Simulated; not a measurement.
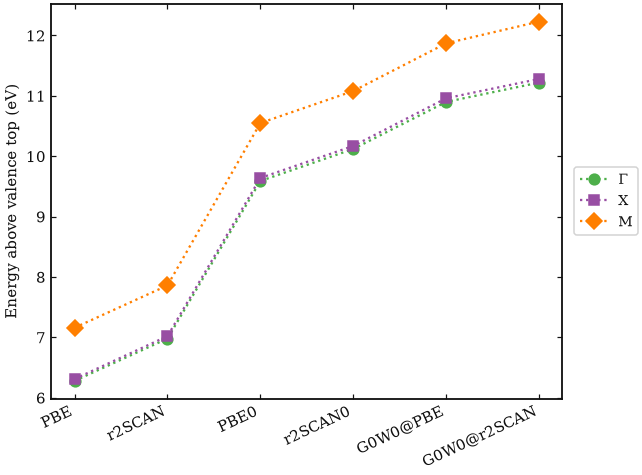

Lowest conduction level at each named k point, counted from the valence-band top at R, by several methods on one cell of ScF$_{3}$, space group Pm-3m (No. 221), 4 atoms in the cell, relaxed with r2SCAN; cubic a = 4.030 Å. All runs are without spin-orbit coupling and carry no moments.

Does G0W0@PBE shift these levels rigidly from PBE?

The shifts are +4.62 eV at Γ, +4.65 eV at X and +4.71 eV at M, and at points that aren't plotted +4.78 eV (R): over the named points that both runs hold, a spread of 0.16 eV on a mean of 4.69 eV, so one shift describes them well.

How do the methods rank at Γ?

From low to high: PBE 6.28, r2SCAN 6.98, PBE0 9.59, r2SCAN0 10.12, G0W0@PBE 10.90, G0W0@r2SCAN 11.22 eV.

```
     method  program  Γ (eV)  X (eV)  M (eV)
        PBE  unnamed    6.28    6.31    7.16
     r2SCAN  unnamed    6.98    7.02    7.86
       PBE0  unnamed    9.59    9.64   10.55
    r2SCAN0  unnamed   10.12   10.17   11.08
   G0W0@PBE  unnamed   10.90   10.96   11.87
G0W0@r2SCAN  unnamed   11.22   11.28   12.23
```

Settings. PBE: built-in PAW set, 6×6×6 k mesh, 420 eV cutoff, Fermi-Dirac smearing of 0.02 eV. r2SCAN: built-in PAW set, 6×6×6 k mesh, 500 eV cutoff, fixed occupations. PBE0: built-in PAW set, 4×4×4 k mesh, 420 eV cutoff, fixed occupations. r2SCAN0: built-in PAW set, 4×4×4 k mesh, 500 eV cutoff, fixed occupations. G0W0@PBE: PBE, built-in PAW set, 4×4×4 k mesh, 420 eV cutoff, fixed occupations, G0W0 with empty bands 484, screening cutoff 220 eV and frequency treatment contour deformation. G0W0@r2SCAN: r2SCAN, built-in PAW set, 4×4×4 k mesh, 500 eV cutoff, fixed occupations, G0W0 with empty bands 246, screening cutoff 140 eV and frequency treatment contour deformation.

These are six of the 10 methods that were run on this cell. r2SCAN, PBE0, r2SCAN0 and G0W0@r2SCAN: the PAW data sets were made with another functional. LDA, GGA and most meta-GGA functionals understate gaps. The GW runs differ in bands or cutoffs. The GW values are at finite bands, cutoffs and mesh, short of the basis limit.

Time and hardware: 6 timed runs behind this (inputs of 4 atoms) needed 1.4 s to 2.2 min of wall time each (median 27 s), on 2 to 4 threads of Arm Neoverse V1 or Intel Xeon Platinum 8259CL (Skylake/Cascade Lake). Of these: PBE band structure, 1.4 s on 4 threads; r2SCAN single point, 2.1 s on 4 threads; PBE0 single point, 21 s on 4 threads; r2SCAN0 single point, 33 s on 4 threads. Launch command of the longest: `dft run input.yaml --threads 4 --pin off --max-ram 7372MiB --backend cpu --events-out ev --progress --plain --runs-dir out`. Each time covers all that its run computed. The hosts were shared, so the times are rough. The program was a development build.
